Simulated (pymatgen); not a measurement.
# TiZnBi₂O₆ seen with X-rays and with neutrons

TiZnBi₂O₆ (space group P4mm, No. 99), with a = 5.301 Å and c = 4.995 Å (computed by DFT). The two patterns below are simulations from the same structure, for Cu Kα₁ radiation (1.5406 Å) and neutrons of 1.909 Å (without magnetic scattering). The axis d doesn’t depend on the wavelength, so lines of the same planes stand at the same place.

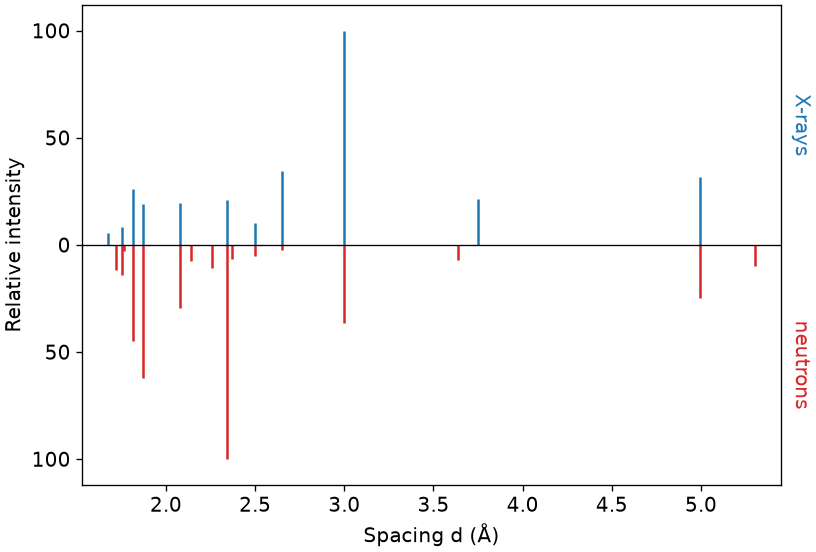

In the range that both cover, (111) (d = 2.998 Å) is the strongest line with X-rays and (201) (d = 2.341 Å) with neutrons. (201) goes from 21 % with X-rays to 100 % with neutrons. (111) goes from 100 % with X-rays to 36 % with neutrons. X-rays scatter from electrons, so Bi with 83 of them outweighs O with 8, and the atoms' scattering falls off towards small d. Neutrons scatter from nuclei, without such a fall-off, and with scattering lengths that have nothing to do with the number of electrons: 8.5 fm for Bi, 5.7 fm for Zn, −3.4 fm for Ti and 5.8 fm for O. The negative sign of Ti means a phase opposite to that of the other nuclei. Both patterns are scaled to their strongest line in the range shown; lines under about 1 % are missing. The run says nothing on whether this crystal structure is the stable one.

Wall times of the underlying runs (pymatgen, TiZnBi2O6), all on 1 thread of Arm Neoverse V1, shared host:

| run | wall time |
| --- | --- |
| X-ray powder pattern | 1.5 s |
| neutron powder pattern | 1.5 s |
